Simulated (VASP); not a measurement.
# CaSb2: the relaxed cell at several levels

How much does the cell of CaSb2 depend on the functional? The levels: LDA, PBEsol, r2SCAN, r2SCAN + rVV10, PBEsol + D3(BJ) and AM05. LASPH is on for some levels and off for others; the table marks which. The start is a computed cell from the Materials Project.

Calculated with VASP 6.6.1; LDA; plane waves and PAW (Ca_sv, Sb), in the first sound run; inputs show where later runs differ.

**1. The starting structure**

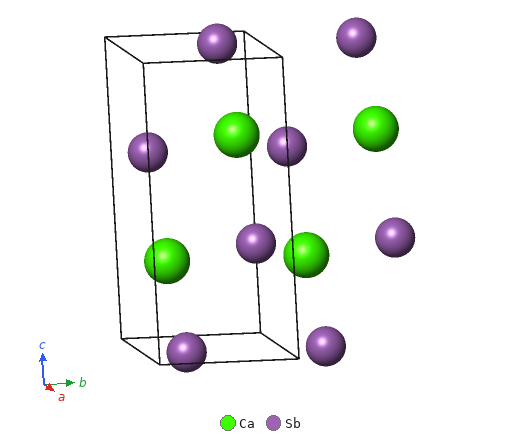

The starting structure, seen slightly off an axis (calcium green, antimony purple). 1×2×1 cells are drawn.

**2. Relaxation with LDA**

Properties are meant for the cell that this level of theory prefers, so cell and atoms are relaxed first (ISIF = 3) until forces and stress are small; EDIFFG sets the threshold. LDA, the lowest rung, knows the local density alone.

File INCAR:

```
SYSTEM = CaSb2
PREC = Accurate
ENCUT = 520
EDIFF = 1E-06
NELM = 100
ISMEAR = -1
SIGMA = 0.05
LREAL = .FALSE.
ALGO = Normal
GGA = CA
NBANDS = 26
LORBIT = 11
LWAVE = .FALSE.
LCHARG = .FALSE.
KPAR = 4
IBRION = 2
NSW = 60
ISIF = 3
EDIFFG = -0.01
```

File POSCAR:

```
CaSb2
1.0
    4.6967320623      0.0000000000      0.0000000000
    0.0000000000      4.2708039100      0.0000000000
   -2.0292980619      0.0000000000      8.7693030101
Ca Sb
2 4
Direct
    0.4092876500      0.2500000000      0.2877824600
    0.5907123500      0.7500000000      0.7122175400
    0.8003916700      0.2500000000      0.0194731400
    0.1996083300      0.7500000000      0.9805268600
    0.0499896000      0.2500000000      0.6169717100
    0.9500104000      0.7500000000      0.3830282900
```

File KPOINTS:

```
Automatic mesh
0
Gamma
6 6 3
0 0 0
```

The projector-augmented-wave data sets are Ca_sv and Sb (PBE family, release 64).

On the command line:

```bash
> mpirun -np 4 vasp_std
```

What it wrote:

```text
[banner, memory and clock lines left out]
running    4 mpi-ranks, on    1 nodes
 distrk:  each k-point on    1 cores,    4 groups
 distr:  one band on    1 cores,    1 groups

 POSCAR found type information on POSCAR CaSb
 POSCAR found :  2 types and       6 ions
|                                                                             |
|               ----> ADVICE to this user running VASP <----                  |
|                                                                             |
|     You enforced a specific xc type in the INCAR file but a different       |
|     [... a line on the potential file left out ...]
|     I HOPE YOU KNOW WHAT YOU ARE DOING!                                     |
|                                                                             |

 LDA part: xc-table for (Slater(with rela. corr.)+CA(PZ))
 , standard interpolation
 POSCAR, INCAR and KPOINTS ok, starting setup
 FFT: planning ... GRIDC
 FFT: planning ... GRID_SOFT
 FFT: planning ... GRID
 WAVECAR not read
 entering main loop
       N       E                     dE             d eps       ncg     rms          rms(c)
DAV:   1     0.295796263766E+03    0.29580E+03   -0.16869E+04  2080   0.132E+03
DAV:   2    -0.512278271400E+01   -0.30092E+03   -0.29730E+03  2310   0.331E+02
DAV:   3    -0.265958706438E+02   -0.21473E+02   -0.21214E+02  3396   0.727E+01
DAV:   4    -0.278943426449E+02   -0.12985E+01   -0.12925E+01  3336   0.155E+01
DAV:   5    -0.279570993665E+02   -0.62757E-01   -0.62746E-01  3200   0.272E+00    0.641E+00
DAV:   6    -0.278256234968E+02    0.13148E+00   -0.15654E-01  2872   0.232E+00    0.388E+00
DAV:   7    -0.277766228857E+02    0.49001E-01   -0.18325E-01  2784   0.284E+00    0.210E-01
DAV:   8    -0.277744595556E+02    0.21633E-02   -0.22338E-02  3324   0.759E-01    0.101E-01
DAV:   9    -0.277745212586E+02   -0.61703E-04   -0.13028E-03  3192   0.173E-01    0.457E-02
DAV:  10    -0.277745197732E+02    0.14854E-05   -0.99244E-05  2756   0.583E-02    0.163E-02
DAV:  11    -0.277745206326E+02   -0.85934E-06   -0.15940E-05  3152   0.194E-02    0.349E-03
DAV:  12    -0.277745206543E+02   -0.21736E-07   -0.18576E-06  2100   0.719E-03
   1 F= -.27774521E+02 E0= -.27770033E+02  d E =-.277745E+02
 curvature:   0.00 expect dE= 0.000E+00 dE for cont linesearch  0.000E+00
 trial: gam= 0.00000 g(F)=  0.729E-02 g(S)=  0.293E+00 ort = 0.000E+00 (trialstep = 0.100E+01)
 search vector abs. value=  0.300E+00
 bond charge predicted
       N       E                     dE             d eps       ncg     rms          rms(c)
DAV:   1    -0.290841448901E+02   -0.13096E+01   -0.35472E+01  2388   0.425E+01    0.597E+00
DAV:   2    -0.282394657791E+02    0.84468E+00   -0.30686E+00  2932   0.124E+01    0.352E+00
DAV:   3    -0.279011484851E+02    0.33832E+00   -0.17513E+00  3290   0.873E+00    0.997E-01
DAV:   4    -0.279017851299E+02   -0.63664E-03   -0.25336E-01  2880   0.296E+00    0.464E-01
DAV:   5    -0.279088662531E+02   -0.70811E-02   -0.21632E-02  3390   0.680E-01    0.200E-01
DAV:   6    -0.279095182153E+02   -0.65196E-03   -0.16517E-03  3570   0.184E-01    0.111E-01
DAV:   7    -0.279096872592E+02   -0.16904E-03   -0.41255E-04  4078   0.932E-02    0.313E-02
DAV:   8    -0.279096916852E+02   -0.44260E-05   -0.42362E-05  3968   0.324E-02    0.136E-02
DAV:   9    -0.279096917272E+02   -0.42027E-07   -0.26235E-06  2252   0.793E-03
   2 F= -.27909692E+02 E0= -.27905427E+02  d E =-.135171E+00
[... from here on, the cycles between the ionic steps are left out ...]
   3 F= -.27912405E+02 E0= -.27908218E+02  d E =-.137884E+00
   4 F= -.27954272E+02 E0= -.27949597E+02  d E =-.418672E-01
   5 F= -.27988318E+02 E0= -.27980906E+02  d E =-.759130E-01
   6 F= -.27989818E+02 E0= -.27982970E+02  d E =-.774135E-01
   7 F= -.28005370E+02 E0= -.27998308E+02  d E =-.155517E-01
   8 F= -.28006198E+02 E0= -.27999060E+02  d E =-.163801E-01
   9 F= -.28017525E+02 E0= -.28010572E+02  d E =-.113265E-01
  10 F= -.28020623E+02 E0= -.28013835E+02  d E =-.144244E-01
  11 F= -.28020632E+02 E0= -.28013837E+02  d E =-.144341E-01
  12 F= -.28022028E+02 E0= -.28015075E+02  d E =-.139550E-02
  13 F= -.28023153E+02 E0= -.28015876E+02  d E =-.252093E-02
  14 F= -.28024173E+02 E0= -.28017033E+02  d E =-.101935E-02
  15 F= -.28024630E+02 E0= -.28017729E+02  d E =-.147695E-02
  16 F= -.28025404E+02 E0= -.28018671E+02  d E =-.773844E-03
  17 F= -.28025592E+02 E0= -.28018987E+02  d E =-.961335E-03
  18 F= -.28026133E+02 E0= -.28019548E+02  d E =-.541235E-03
  19 F= -.28026922E+02 E0= -.28020406E+02  d E =-.133038E-02
  20 F= -.28026934E+02 E0= -.28020431E+02  d E =-.134282E-02
  21 F= -.28027212E+02 E0= -.28020693E+02  d E =-.277746E-03
  22 F= -.28027513E+02 E0= -.28020959E+02  d E =-.578180E-03
 curvature:  -5.42 expect dE=-0.405E-03 dE for cont linesearch -0.278E-08
 trial: gam= 0.21532 g(F)=  0.240E-04 g(S)=  0.507E-04 ort = 0.804E-06 (trialstep = 0.133E+01)
 search vector abs. value=  0.134E-03
 bond charge predicted
       N       E                     dE             d eps       ncg     rms          rms(c)
DAV:   1    -0.280278133624E+02   -0.30080E-03   -0.17584E-02  2150   0.933E-01    0.926E-02
DAV:   2    -0.280276470237E+02    0.16634E-03   -0.93227E-04  2982   0.216E-01    0.551E-02
DAV:   3    -0.280275565793E+02    0.90444E-04   -0.31946E-04  3056   0.124E-01    0.117E-02
DAV:   4    -0.280275591447E+02   -0.25653E-05   -0.51563E-05  3200   0.396E-02    0.878E-03
DAV:   5    -0.280275596635E+02   -0.51885E-06   -0.27534E-06  2376   0.112E-02
  23 F= -.28027560E+02 E0= -.28020947E+02  d E =-.470393E-04
 trial-energy change:   -0.000047  1 .order   -0.000053   -0.000100   -0.000007
 step:   1.5355(harm=  1.4374)  dis= 0.00138  next Energy=   -28.027560 (dE=-0.476E-04)
 reached required accuracy - stopping structural energy minimisation
```

It took 9.3 min on 4 MPI ranks of AMD EPYC 7R43, shared host; peak memory 1.2 GiB.

The logs omit lines about the potential files and the build; timing stands in the text.

OUTCAR, selected parts (step 2):

```text
ion  position               nearest neighbor table
   1  0.409  0.250  0.288-   6 3.28   6 3.28   6 3.28   6 3.28   3 3.30   3 3.35   4 3.46   4 3.46

  LATTYP: Found a simple monoclinic cell.
 ALAT       =     4.6967320623
 B/A-ratio  =     0.9093139343
 C/A-ratio  =     1.9164474679
 COS(beta)  =    -0.2254515035

 Subroutine GETGRP returns: Found  4 space group operations
 (whereof  2 operations were pure point group operations)

The static configuration has the point symmetry S_2 .
 The point group associated with its full space group is C_2h.

 Found     40 irreducible k-points:

   k-points           NKPTS =     40   k-points in BZ     NKDIM =     40   number of bands    NBANDS=     26

   dimension x,y,z NGX =    36 NGY =   32 NGZ =   70
   dimension x,y,z NGXF=    72 NGYF=   64 NGZF=  140

   ENCUT  =  520.0 eV  38.22 Ry    6.18 a.u.   8.73  7.94 16.74*2*pi/ulx,y,z

   NELECT =      40.0000    total number of electrons

 k-points in reciprocal lattice and weights: Automatic mesh
   0.00000000  0.00000000  0.00000000       0.009
   0.16666667  0.00000000 -0.00000000       0.019
   0.33333333  0.00000000  0.00000000       0.019
   0.50000000  0.00000000  0.00000000       0.009
   0.00000000  0.16666667  0.00000000       0.019
   0.16666667  0.16666667 -0.00000000       0.037
   0.33333333  0.16666667  0.00000000       0.037
   0.50000000  0.16666667  0.00000000       0.019
   0.00000000  0.33333333  0.00000000       0.019
[...]
-0.33333333  0.50000000  0.33333333       0.019
  -0.16666667  0.50000000  0.33333333       0.019

 average (electrostatic) potential at core
       1 -42.4968       2 -42.4968       3 -85.3620       4 -85.3620       5 -85.4035
       6 -85.4035

 E-fermi :   6.8056

 k-point     1 :       0.0000    0.0000    0.0000
  band No.  band energies     occupation
    ...
     15       3.8346      2.00000
     16       4.4701      2.00000
     17       4.5679      2.00000
     18       4.5774      2.00000
     19       6.1372      2.00000
     20       7.1406      0.00246
     21       7.5435      0.00000
     22       7.8556      0.00000
     23       8.5432      0.00000
     24       8.6951      0.00000
    ...

 k-point     2 :       0.1667    0.0000   -0.0000
  band No.  band energies     occupation
    ...
     16       4.1832      2.00000
     17       4.6340      2.00000
     18       4.7666      2.00000
     19       6.1249      2.00000
     20       6.5681      1.98282
     21       7.4120      0.00001
     22       7.4209      0.00001
     23       8.7817      0.00000
     24       9.1233      0.00000
     25       9.3028      0.00000
    ...

 k-point     3 :       0.3333    0.0000    0.0000
  band No.  band energies     occupation
    ...
     17       5.0577      2.00000
     18       5.1677      2.00000
     19       5.5831      2.00000
     20       6.7234      1.67575
     21       6.7913      1.14204
     22       7.5143      0.00000
     23       8.0096      0.00000
     24       8.0263      0.00000
     25       9.3247      0.00000
     26       9.5771      0.00000

  Total       -0.0027335     -0.0404464     -0.0195524      0.0000000      0.0000000      0.0124625
  in kB       -0.0276522     -0.4091601     -0.1977939      0.0000000      0.0000000      0.1260716
  external PRESSURE =      -0.2115354 kB  Pullay stress =       0.0000000 kB

  energy-cutoff  :      520.00
  volume of cell :      158.38
      direct lattice vectors                 reciprocal lattice vectors
     4.492369523  0.000000000 -0.083668215     0.223647242  0.000000000  0.056246624
     0.000000000  4.254098675  0.000000000     0.000000000  0.235067420  0.000000000
    -2.094043708  0.000000000  8.326314880     0.002247353  0.000000000  0.120666353

 POSITION                                       TOTAL-FORCE (eV/Angst)
 -----------------------------------------------------------------------------------
      1.16257      1.06352      2.42740         0.004110      0.000000     -0.006443
      1.23576      3.19057      5.81524        -0.004110     -0.000000      0.006443
      3.36812      1.06352      0.03922         0.002290      0.000000     -0.002021
     -0.96979      3.19057      8.20342        -0.002290     -0.000000      0.002021
     -1.01947      1.06352      5.19163         0.005974     -0.000000      0.002626
      3.41780      3.19057      3.05102        -0.005974     -0.000000     -0.002626
 -----------------------------------------------------------------------------------
    total drift:                                0.000000      0.000000     -0.000000

  FREE ENERGIE OF THE ION-ELECTRON SYSTEM (eV)
  ---------------------------------------------------
  free  energy   TOTEN  =       -28.0275596635 eV

  energy  without entropy=      -28.0143344566  energy(sigma->0) =      -28.02094706

 reached required accuracy - stopping structural energy minimisation

 total charge
# of ion       s       p       d       tot
------------------------------------------
    1        2.034   5.834   0.329   8.197
    2        2.034   5.834   0.329   8.197
    3        1.207   1.208   0.031   2.446
    4        1.207   1.208   0.031   2.446
    5        1.198   1.261   0.029   2.487
    6        1.198   1.261   0.029   2.487
--------------------------------------------------
tot          8.877  16.605   0.778  26.260

[... 3 further parts left out ...]
```

CONTCAR:

```
CaSb2
   1.00000000000000
     4.4923695226982474    0.0000000000000000   -0.0836682146428081
     0.0000000000000000    4.2540986746121554    0.0000000000000000
    -2.0940437082584706    0.0000000000000000    8.3263148802800906
  Ca              Sb
     2     4
Direct
     0.3965386110930467    0.2500000000000000    0.2955187125603836
     0.6034613889069531    0.7500000000000000    0.7044812874396161
     0.7554764629479818    0.2500000000000000    0.0123024025279801
     0.2445235370520184    0.7500000000000000    0.9876975974720197
     0.0640091877912251    0.2500000000000000    0.6241637457248481
     0.9359908122087751    0.7500000000000000    0.3758362542751520
```

The k-mesh is coarse for a metal. The PAW data sets were made with PBE, though LDA sets exist; this is a small mismatch. After so large a change of volume the plane waves of the start cell no longer fit, so the final stress carries a basis-set error. The run keeps the 4 symmetry operations of its start, so it cannot find a distortion of lower symmetry.

Relaxation path (22 of 23):

| step | energy less that of the first step (eV) | largest force (eV/Å) | pressure (GPa) | volume (Å³) |
| --- | --- | --- | --- | --- |
| 1 | 0.0000 | 0.2573 | -3.17 | 175.90 |
| 2 | -0.1352 | 0.5975 | 0.77 | 161.54 |
| 3 | -0.1379 | 0.5568 | 0.23 | 163.17 |
| 4 | -0.1798 | 0.3559 | 0.21 | 161.69 |
| 5 | -0.2138 | 0.2507 | 0.56 | 157.64 |
| 6 | -0.2153 | 0.2253 | 0.47 | 158.27 |
| 7 | -0.2308 | 0.1425 | -0.42 | 160.34 |
| 8 | -0.2317 | 0.1250 | -0.66 | 160.94 |
| 9 | -0.2430 | 0.0791 | -0.31 | 159.68 |
| 10 | -0.2461 | 0.0685 | 0.05 | 158.55 |
| 11 | -0.2461 | 0.0681 | 0.03 | 158.60 |
| 13 | -0.2486 | 0.0648 | 0.01 | 158.45 |
| 14 | -0.2497 | 0.0412 | -0.02 | 158.46 |
| 15 | -0.2501 | 0.0417 | -0.07 | 158.48 |
| 16 | -0.2509 | 0.0399 | 0.07 | 158.04 |
| 17 | -0.2511 | 0.0419 | 0.19 | 157.71 |
| 18 | -0.2516 | 0.0387 | 0.14 | 157.84 |
| 19 | -0.2524 | 0.0287 | -0.01 | 158.25 |
| 20 | -0.2524 | 0.0273 | -0.04 | 158.31 |
| 21 | -0.2527 | 0.0182 | -0.02 | 158.28 |
| 22 | -0.2530 | 0.0135 | 0.04 | 158.19 |
| 23 | -0.2530 | 0.0076 | -0.02 | 158.38 |

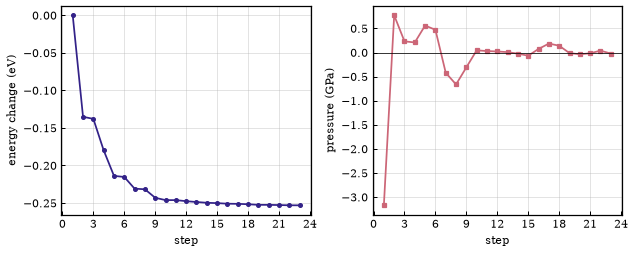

Energy and pressure along the relaxation.

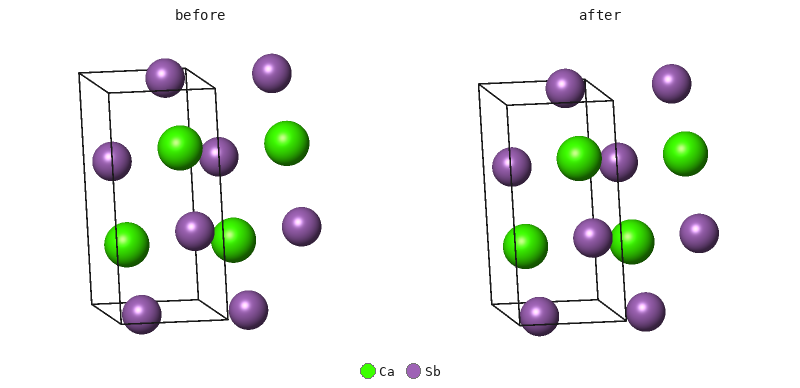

The structure before and after the relaxation, drawn at the same scale.

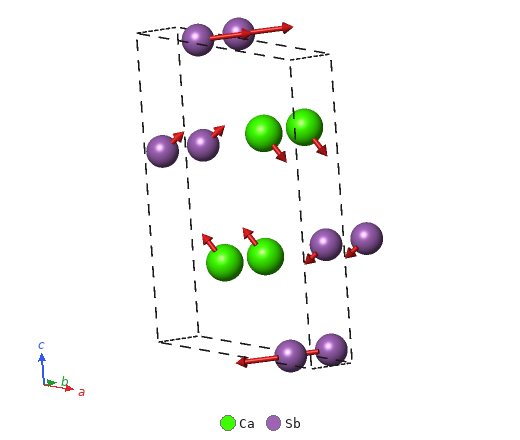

Displacements in the relaxation, exaggerated, measured against the changing cell; the longest in the cell stands for 0.19 Å. 1×2×1 cells are drawn.

| cell as run | before | after | change |
| --- | --- | --- | --- |
| a (Å) | 4.697 | 4.493 | -4.3 % |
| b (Å) | 4.271 | 4.254 | -0.4 % |
| c (Å) | 9.001 | 8.586 | -4.6 % |
| β (°) | 103.03 | 105.18 | +2.1 % |
| volume (Å³/atom) | 29.32 | 26.40 | -10.0 % |

The atoms that moved most (Å, as changes of fractional coordinates times the final cell):

| atom | dx | dy | dz | length |
| --- | --- | --- | --- | --- |
| Sb4 | 0.187 | 0.000 | 0.056 | 0.195 |
| Sb3 | -0.187 | 0.000 | -0.056 | 0.195 |
| Ca2 | 0.073 | 0.000 | -0.065 | 0.098 |
| Ca1 | -0.073 | 0.000 | 0.065 | 0.098 |
| Sb5 | 0.048 | 0.000 | 0.059 | 0.076 |
| Sb6 | -0.048 | 0.000 | -0.059 | 0.076 |

Final coordinates:

```
Ca Sb
1.0
     4.49237    0.00000   -0.08367
     0.00000    4.25410    0.00000
    -2.09404    0.00000    8.32631
Ca Sb
2 4
Cartesian
  1.1626 1.0635 2.4274
  1.2358 3.1906 5.8152
  3.3681 1.0635 0.0392
  -0.9698 3.1906 8.2034
  -1.0195 1.0635 5.1916
  3.4178 3.1906 3.0510
```

This step gave:

- electrons: 40
- bands: 26
- irreducible k-points: 40
- symmetry operations: 4
- free energy (TOTEN): -28.03 eV
- energy at zero smearing: -28.02 eV
- Fermi energy: 6.806 eV
- pressure: -0.02115 GPa
- metallic: yes
- SCF cycles over all ionic steps: 149

It ends with a largest force of 0.008 eV/Å and a pressure of -0.02 GPa.

(Part 1 of 3 ends here.)

[Lines on the potential files, build, host, timing and source positions are cut from VASP's logs without a mark.]

[Logs are printed without paths, hosts, clocks, repeated set-up lines and the standing remarks that a program may print on its own settings, such as how far it seeks lower states.]

[Hosts, paths, dates, database ids (printed as entryN), source tags and the programs' standing remarks are cut or masked in the printed files.]

[A measured line is paired with the nearest computed mode of its activity, which favours agreement.]

[In band tables of VASP the shares of atoms and orbitals are scaled to a sum of 1 inside the atoms' spheres.]
